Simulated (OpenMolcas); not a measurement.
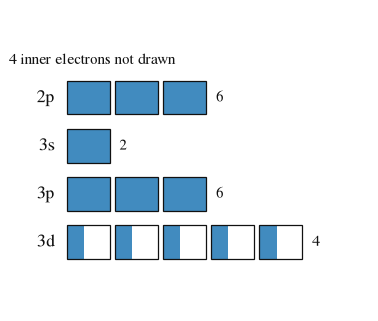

**Figure 1.** The outer shells of the leading configuration of the lowest level: a box for each of the 2l + 1 orbitals, shaded by the share of the shell that is filled, with the electron count at the right.

Multiconfigurational calculation, with input and output: Cr²⁺

Cr²⁺, among 5 point charges of −1 e at 2.18 Å, trigonal bipyramid (D3h), axial distortion 0.93, whose field is part of the energies. Computed at this level: state-averaged SS-CASPT2, IPEA shift 0.25, imaginary shift 0.1 hartree, closed shells 3s 3p correlated, active space 4 electrons in the shell 3d, basis ANO-RCC-VTZP, DKH2 scalar Hamiltonian, spin-orbit coupling by RASSI with atomic mean-field integrals (OpenMolcas).

### Input
```
&GATEWAY
Coord
1

Cr 0.0 0.0 0.0
Basis=ANO-RCC-VTZP
Group=NoSym
NoMove
AngMom=0.0 0.0 0.0
AMFI
XField
5 Angstrom 0
2.180000 0.000000 0.000000 -1.000000
-1.090000 1.887935 0.000000 -1.000000
-1.090000 -1.887935 0.000000 -1.000000
0.000000 0.000000 2.027400 -1.000000
0.000000 0.000000 -2.027400 -1.000000
&SEWARD
&RASSCF
FileOrb=start.orb
Symmetry=1
Spin=5
nActEl=4 0 0
Inactive=9
Ras2=5
CIRoot=5 5 1
SDav=5
CIMx=300
Iter=120 100
PrWF=0.3
OrbListing=Nothing
MaxOrb=0
>>> COPY $Project.JobIph JOB001
&RASSCF
FileOrb=start.orb
Symmetry=1
Spin=3
nActEl=4 0 0
Inactive=9
Ras2=5
CIRoot=45 45 1
SDav=45
CIMx=300
Iter=120 100
PrWF=0.3
OrbListing=Nothing
MaxOrb=0
>>> COPY $Project.JobIph JOB002
&RASSCF
FileOrb=start.orb
Symmetry=1
Spin=1
nActEl=4 0 0
Inactive=9
Ras2=5
CIRoot=50 50 1
SDav=50
CIMx=300
Iter=120 100
PrWF=0.3
OrbListing=Nothing
MaxOrb=0
>>> COPY $Project.JobIph JOB003
&RASSI
NrOfJobIphs=3 5 45 50
1 2 3 4 5
1 2 3 4 5 6 7 8 9 10 11 12 13 14 15 16 17 18 19 20 21 22 23 24 25 26 27
28 29 30 31 32 33 34 35 36 37 38 39 40 41 42 43 44 45
1 2 3 4 5 6 7 8 9 10 11 12 13 14 15 16 17 18 19 20 21 22 23 24 25 26 27
28 29 30 31 32 33 34 35 36 37 38 39 40 41 42 43 44 45 46 47 48 49 50
IphNames
JOB001
JOB002
JOB003
EJob
SpinOrbit
DIPRint=1.0
SOCoupling=1000.0
Subsets=2
Property=9
'ANGMOM' 1 'ANGMOM' 2 'ANGMOM' 3 'MLTPL  1' 1 'MLTPL  1' 2 'MLTPL  1' 3
'AMFI' 1 'AMFI' 2 'AMFI' 3
SOProperty=3
'ANGMOM' 1 'ANGMOM' 2 'ANGMOM' 3
>>> COPY JOB001 $Project.JobIph
&CASPT2
Multistate=5 1 2 3 4 5
NoMult
Frozen=5
IPEA=0.25
Imaginary=0.1
MaxIter=60
WThr=0.0 0.3 0.05
PrWF=0.5
NoMix
>>> COPY JOB002 $Project.JobIph
&CASPT2
Multistate=45 1 2 3 4 5 6 7 8 9 10 11 12 13 14 15 16 17 18 19 20 21 22
23 24 25 26 27 28 29 30 31 32 33 34 35 36 37 38 39 40 41 42 43 44 45
NoMult
Frozen=5
IPEA=0.25
Imaginary=0.1
MaxIter=60
WThr=0.0 0.3 0.05
PrWF=0.5
NoMix
>>> COPY JOB003 $Project.JobIph
&CASPT2
Multistate=50 1 2 3 4 5 6 7 8 9 10 11 12 13 14 15 16 17 18 19 20 21 22
23 24 25 26 27 28 29 30 31 32 33 34 35 36 37 38 39 40 41 42 43 44 45 46
47 48 49 50
NoMult
Frozen=5
IPEA=0.25
Imaginary=0.1
MaxIter=60
WThr=0.0 0.3 0.05
PrWF=0.5
NoMix
```

The file start.orb holds starting orbitals from an earlier step. A driver script formed the levels outside the program, from RASSI's spin-orbit matrix and the CASPT2 energies (for multi-state variants, the effective Hamiltonian), averaged over the components of each term or state. The log and the time are those of the CASPT2 step.

### The program's output (extracts)
```
--- CASPT2 ---
Orbital specifications:
      -----------------------

      Symmetry species                           1
                                                 a
      Frozen orbitals                            5
      Inactive orbitals                          4
      Active orbitals                            5
      Secondary orbitals                        45
      Deleted orbitals                           0
      Number of basis functions                 59
Type of calculation                        SS-CASPT2
      Fock operator                              state-specific
      IPEA shift                                 0.25
      Real shift                                 0.00
      Imaginary shift                            0.10
      The input orbitals will be transformed to quasi-canonical
Reference energy:       -1051.3873631645
      E2 (Non-variational):      -0.3841267911
      Shift correction:          -0.0001319963
      E2 (Variational):          -0.3842587874
      Total energy:           -1051.7716219519
      Residual norm:              0.0000003939
      Reference weight:           0.94597
      Contributions to the CASPT2 correlation energy
      Active & Virtual Only:         -0.0486180276
      One Inactive Excited:          -0.1889560315
      Two Inactive Excited:          -0.1465527319
Reference energy:       -1051.3742972776
      E2 (Non-variational):      -0.3831323618
      Shift correction:          -0.0001321563
      E2 (Variational):          -0.3832645181
      Total energy:           -1051.7575617957
      Residual norm:              0.0000008827
      Reference weight:           0.94670
      Contributions to the CASPT2 correlation energy
      Active & Virtual Only:         -0.0478320090
      One Inactive Excited:          -0.1891621407
      Two Inactive Excited:          -0.1461382121
::    CASPT2 Root  1     Total energy:  -1051.77162195
::    CASPT2 Root  2     Total energy:  -1051.75756180
::    CASPT2 Root  3     Total energy:  -1051.75756204
::    CASPT2 Root  4     Total energy:  -1051.75224458
::    CASPT2 Root  5     Total energy:  -1051.75326328
--- CASPT2 ---
Orbital specifications:
      -----------------------

      Symmetry species                           1
                                                 a
      Frozen orbitals                            5
      Inactive orbitals                          4
      Active orbitals                            5
      Secondary orbitals                        45
      Deleted orbitals                           0
      Number of basis functions                 59
Type of calculation                        SS-CASPT2
      Fock operator                              state-specific
      IPEA shift                                 0.25
      Real shift                                 0.00
      Imaginary shift                            0.10
      The input orbitals will be transformed to quasi-canonical
Reference energy:       -1051.2929384210
      E2 (Non-variational):      -0.3967403670
      Shift correction:          -0.0002056074
      E2 (Variational):          -0.3969459744
      Total energy:           -1051.6898843953
      Residual norm:              0.0000002915
      Reference weight:           0.94034
      Contributions to the CASPT2 correlation energy
      Active & Virtual Only:         -0.0557518067
      One Inactive Excited:          -0.1979317173
      Two Inactive Excited:          -0.1430568430
Reference energy:       -1051.2929384210
      E2 (Non-variational):      -0.3967833300
      Shift correction:          -0.0002071570
      E2 (Variational):          -0.3969904870
      Total energy:           -1051.6899289080
      Residual norm:              0.0000002873
      Reference weight:           0.94029
      Contributions to the CASPT2 correlation energy
      Active & Virtual Only:         -0.0557971345
      One Inactive Excited:          -0.1979298032
      Two Inactive Excited:          -0.1430563923
::    CASPT2 Root  1     Total energy:  -1051.68988440
::    CASPT2 Root  2     Total energy:  -1051.68992891
::    CASPT2 Root  3     Total energy:  -1051.68791195
::    CASPT2 Root  4     Total energy:  -1051.68795343
::    CASPT2 Root  5     Total energy:  -1051.68493529
::    CASPT2 Root  6     Total energy:  -1051.68488118
::    CASPT2 Root  7     Total energy:  -1051.68147202
::    CASPT2 Root  8     Total energy:  -1051.68146729
::    CASPT2 Root  9     Total energy:  -1051.68687718
::    CASPT2 Root 10     Total energy:  -1051.68154341
::    CASPT2 Root 11     Total energy:  -1051.68154199
::    CASPT2 Root 12     Total energy:  -1051.68142513
::    CASPT2 Root 13     Total energy:  -1051.67917208
::    CASPT2 Root 14     Total energy:  -1051.67918101
::    CASPT2 Root 15     Total energy:  -1051.67618805
::    CASPT2 Root 16     Total energy:  -1051.67588560
::    CASPT2 Root 17     Total energy:  -1051.67698222
::    CASPT2 Root 18     Total energy:  -1051.67698403
::    CASPT2 Root 19     Total energy:  -1051.67473075
::    CASPT2 Root 20     Total energy:  -1051.67484213
::    CASPT2 Root 21     Total energy:  -1051.67200131
::    CASPT2 Root 22     Total energy:  -1051.66461120
::    CASPT2 Root 23     Total energy:  -1051.66461677
::    CASPT2 Root 24     Total energy:  -1051.66376372
::    CASPT2 Root 25     Total energy:  -1051.66378298
::    CASPT2 Root 26     Total energy:  -1051.65615700
::    CASPT2 Root 27     Total energy:  -1051.66101404
::    CASPT2 Root 28     Total energy:  -1051.66093455
::    CASPT2 Root 29     Total energy:  -1051.65307461
::    CASPT2 Root 30     Total energy:  -1051.65319079
--- CASPT2 ---
Orbital specifications:
      -----------------------

      Symmetry species                           1
                                                 a
      Frozen orbitals                            5
      Inactive orbitals                          4
      Active orbitals                            5
      Secondary orbitals                        45
      Deleted orbitals                           0
      Number of basis functions                 59
Type of calculation                        SS-CASPT2
      Fock operator                              state-specific
      IPEA shift                                 0.25
      Real shift                                 0.00
      Imaginary shift                            0.10
      The input orbitals will be transformed to quasi-canonical
Reference energy:       -1051.2530710089
      E2 (Non-variational):      -0.4017536925
      Shift correction:          -0.0002154458
      E2 (Variational):          -0.4019691383
      Total energy:           -1051.6550401472
      Residual norm:              0.0000000601
      Reference weight:           0.93887
      Contributions to the CASPT2 correlation energy
      Active & Virtual Only:         -0.0577112944
      One Inactive Excited:          -0.2032305317
      Two Inactive Excited:          -0.1408118664
Reference energy:       -1051.2530703580
      E2 (Non-variational):      -0.4021364810
      Shift correction:          -0.0002211672
      E2 (Variational):          -0.4023576482
      Total energy:           -1051.6554280061
      Residual norm:              0.0000000645
      Reference weight:           0.93859
      Contributions to the CASPT2 correlation energy
      Active & Virtual Only:         -0.0579248688
      One Inactive Excited:          -0.2033996920
      Two Inactive Excited:          -0.1408119202
::    CASPT2 Root  1     Total energy:  -1051.65504015
::    CASPT2 Root  2     Total energy:  -1051.65542801
::    CASPT2 Root  3     Total energy:  -1051.64844842
::    CASPT2 Root  4     Total energy:  -1051.64763009
::    CASPT2 Root  5     Total energy:  -1051.64764743
::    CASPT2 Root  6     Total energy:  -1051.64875891
::    CASPT2 Root  7     Total energy:  -1051.64871918
::    CASPT2 Root  8     Total energy:  -1051.64875880
::    CASPT2 Root  9     Total energy:  -1051.64880715
::    CASPT2 Root 10     Total energy:  -1051.64161524
::    CASPT2 Root 11     Total energy:  -1051.64159913
::    CASPT2 Root 12     Total energy:  -1051.64512790
::    CASPT2 Root 13     Total energy:  -1051.64505692
::    CASPT2 Root 14     Total energy:  -1051.64394373
::    CASPT2 Root 15     Total energy:  -1051.64369954
::    CASPT2 Root 16     Total energy:  -1051.63788212
::    CASPT2 Root 17     Total energy:  -1051.63781481
::    CASPT2 Root 18     Total energy:  -1051.64336944
::    CASPT2 Root 19     Total energy:  -1051.63740648
::    CASPT2 Root 20     Total energy:  -1051.63740553
::    CASPT2 Root 21     Total energy:  -1051.62341031
::    CASPT2 Root 22     Total energy:  -1051.62369865
::    CASPT2 Root 23     Total energy:  -1051.62507425
::    CASPT2 Root 24     Total energy:  -1051.61892212
::    CASPT2 Root 25     Total energy:  -1051.61904649
::    CASPT2 Root 26     Total energy:  -1051.61232833
::    CASPT2 Root 27     Total energy:  -1051.60616319
::    CASPT2 Root 28     Total energy:  -1051.60615567
::    CASPT2 Root 29     Total energy:  -1051.60040171
::    CASPT2 Root 30     Total energy:  -1051.60027087
```

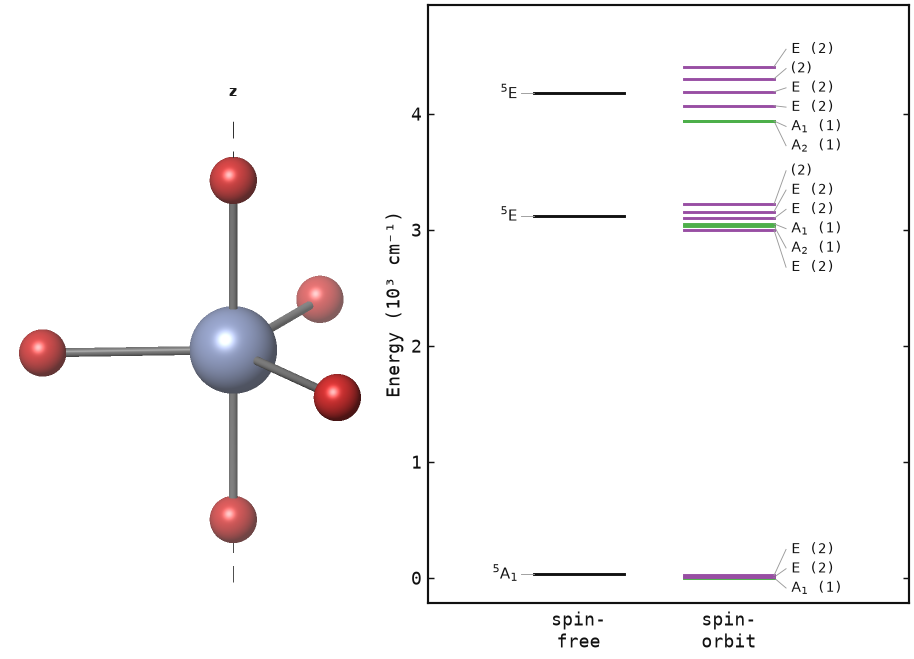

**Figure 2.** Cr²⁺ (3d⁴) among 5 point charges of −1 e at 2.18 Å, arranged as: trigonal bipyramid (D3h), axial distortion 0.93, with its levels. Labels give the representation in O, Td, D4 or D3 as the site allows (double group for half-integer spin) where it could be assigned and, in brackets, the degeneracy; spin-free states, where drawn, share the zero of the spin-orbit levels. The ground level is A₁, non-degenerate, 100 % from states of spin multiplicity 5. The next level lies at 5.0 cm⁻¹ (E). The lowest spin-free state is ⁵A₁, from the free-ion D term; of the same spin there follow at 3,090 cm⁻¹ (⁵E) and 4,140 cm⁻¹ (⁵E) above it.

### Key numbers

| quantity | value |
| --- | --- |
| outcome | converged; degenerate states are split by up to 224 cm⁻¹ |
| energy of the lowest spin-free term | −1051.77162 hartree |
| energy of the lowest spin-orbit level | −1051.77178 hartree |
| CASPT2 correlation energy | −0.3843 hartree |
| largest spread among components of a term | 223.6 cm⁻¹ |
| lowest reference weight | 0.921 |
| hardware | 1 CPU thread, shared host |
| wall time | 68 s |

### Remarks

The components of ⁵E, which symmetry makes degenerate, are split by 224 cm⁻¹ in CASPT2, and those of 7 more by over 50 cm⁻¹. This is an artefact; the levels of such states rest on averages and are uncertain by about as much. To bear in mind: point charges lack covalency, field too small at true ligand charges; small active space favours high spin, ground spin may be wrong.
